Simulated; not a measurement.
## Electronic structure of SnO2 in real space

```cif
data_structure
_symmetry_space_group_name_H-M 'P 1'
_symmetry_Int_Tables_number 1
_cell_length_a 3.2395
_cell_length_b 3.2395
_cell_length_c 10.1532
_cell_angle_alpha 90.000
_cell_angle_beta 90.000
_cell_angle_gamma 120.000
_cell_volume 92.28
loop_
_atom_site_label
_atom_site_type_symbol
_atom_site_fract_x
_atom_site_fract_y
_atom_site_fract_z
_atom_site_occupancy
Sn1 Sn 0.00000 0.00000 0.50000 1
Sn2 Sn 0.00000 0.00000 0.00000 1
O1 O 0.66667 0.33333 0.39211 1
O2 O 0.66667 0.33333 0.10789 1
O3 O 0.33333 0.66667 0.60789 1
O4 O 0.33333 0.66667 0.89211 1
```

Space group P6₃/mmc; a structure from a database of computed crystals, not necessarily the ambient phase; changed on purpose from its base cell (shift of O3 along [0 0 1], its symmetry partners moved alike: -0.100 A in the relaxed cell; c/a of the conventional cell at fixed volume 3.1342); not relaxed (largest force 1.2 eV/Å); computed pressure about −8 GPa in this cell.

The calculation used DFT PBE+D3(BJ), scalar-relativistic, plane waves, PAW.

In a PAW calculation such maps are meaningful between the atoms, not at the nuclei.

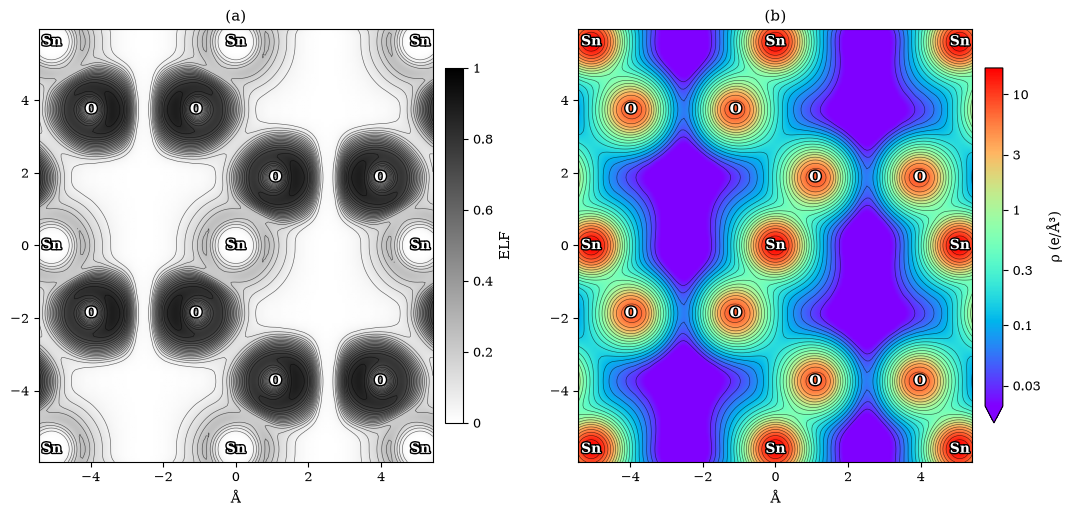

Figure 1. (a) electron localisation function; (b) valence pseudo-density on the (110) plane of the conventional cell.

What does the map show?

Answer.
- Atoms in the plane: Sn and O.
- Sn–O (2.17 Å): ρ is about 0.55 e/Å³ halfway; the ELF peaks at about 0.80 in the valence shell of O, 0.6 Å from its nucleus, and is about 0.25 at the midpoint; no shared electron pair shows on this line.
- Between the atoms the lowest density in this plane is 0.004 e/Å³.

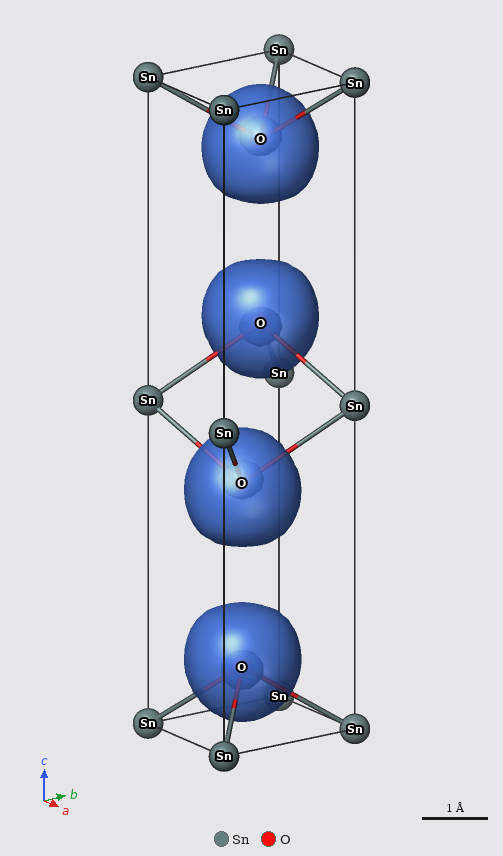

Figure 2. Isosurface of the ELF at 0.65 (blue), seen slightly off an axis. Core shells and regions of very low density are left out. Sticks mark near contacts.

Identify the bonds, lone pairs and shells in this picture.

Answer. At this value the surface marks out four regions wrapped around O (the valence shell of each), counted in one cell of 6 atoms. Any copies at cell faces, edges or corners count once.

Does the calculation make it a metal, or give it a gap?

Answer. It is gapped, with a Kohn–Sham gap of 1.6 eV on the k-point mesh (the band edges may lie off the mesh, which would make the gap smaller).

The PBE+D3(BJ) single point behind this (6 atoms in its input) took 4.6 s of wall time on one thread of AMD EPYC 9R45 (Zen 5). Launch command: `dft run input.yaml --threads 1 --pin off --max-ram 2048MiB --backend cpu --events-out ev --progress --plain --runs-dir out`. The host was shared with other jobs. The program was a development build.
